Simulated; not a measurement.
# Direct or indirect: GaSe sheet (C2/m)

```xyz
4
Lattice="5.3415 0.1566 0.0000 -4.0767 3.4550 0.0000 0.0000 0.0000 18.2200" Properties=species:S:1:pos:R:3 pbc="T T T"
Se    1.5332    1.4903    7.5004
Se   -2.4663    2.8910   10.7196
Ga    0.0293   -0.0103    8.8157
Ga    3.1143    0.9366    9.4043
```

Method: PBE, independent particles, without spin-orbit coupling, line width 0.1 eV (Gaussian). The band structure gives a fundamental gap of 1.62 eV. The spectrum of vertical transitions near the edge:

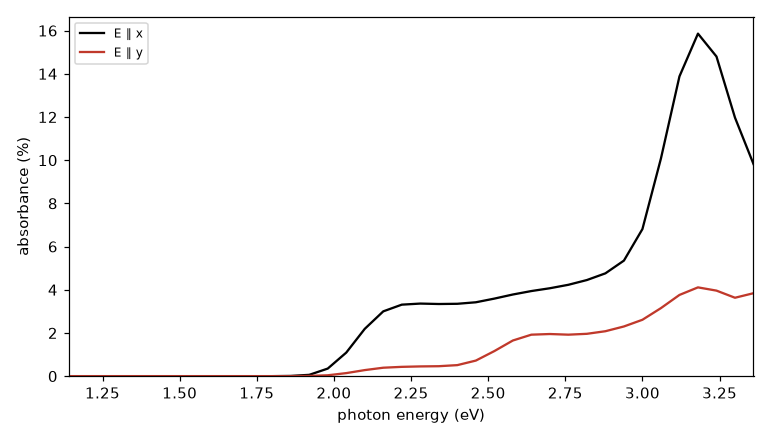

(1) Is the gap direct or indirect, and about where do vertical transitions set in?

## Answers

(1) Indirect, by the band path, whose least direct gap is 2.08 eV. The curves fit this: they stay near zero above 1.62 eV and rise only from about 2.1 eV, though a forbidden direct transition would look alike. Lines are broadened by 0.1 eV, which spreads the edge, and phonons, which would give weak absorption from the fundamental gap up, are left out.

Cells made by substitution are models, which may or may not match a known phase.

Measured cost of the runs behind these results (PBE, GaSe, 4 atoms, cutoff 420 eV), all on 4 threads of Intel Xeon Platinum 8488C (Sapphire Rapids), shared host:

| run | k-mesh | dense mesh | wall time |
| --- | --- | --- | --- |
| cell relaxation | 7×7×1 | – | 38 s |
| SCF and bands | 8×8×1 | – | 9.3 s |
| SCF and optical response | 8×8×1 | 14×14×1 | 76 s |

[Logs are printed without paths, hosts, clocks, repeated set-up lines and the standing remarks that a program may print on its own settings, such as how far it seeks lower states.]
